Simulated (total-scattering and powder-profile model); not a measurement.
# How small crystallites broaden the lines of LiMnO₂

LiMnO₂, orthorhombic, space group Pnma (No. 62); a = 9.889 Å, b = 2.817 Å and c = 5.198 Å (computed by DFT). The lines were simulated for Cu Kα₁ and Kα₂ radiation with everything equal but the crystallites: large ones, ones of 12 nm and 5 nm, and ones with a microstrain of 0.2 %. The left panel shows the shape that the simulation gives one line, without its neighbours; the right one shows the widths of all lines. All widths are those of the Kα₁ line alone; the Kα₂ line beside it widens the peak that is measured.

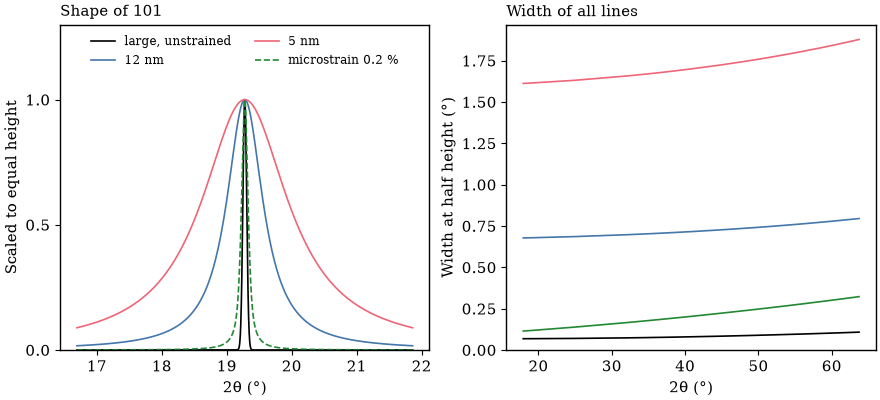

(101) at 19.3° is 0.069° wide for large, unstrained crystallites, which is the instrument's share, and 1.615° for crystallites of 5 nm. Scherrer's formula D = 0.9λ/(β cos θ), with the difference of 1.547° as β, gives 5.2 nm, close to the 5 nm put in. Microstrain, a spread of the lattice constants, broadens lines by 4ε tan θ and so acts most at high angles (0.115° to 0.323° wide over this range at 0.2 %), while the size broadens them by 1/cos θ, nearly evenly at low angles. That difference tells the two apart. Whether LiMnO₂ takes this structure at room conditions isn't tested here.
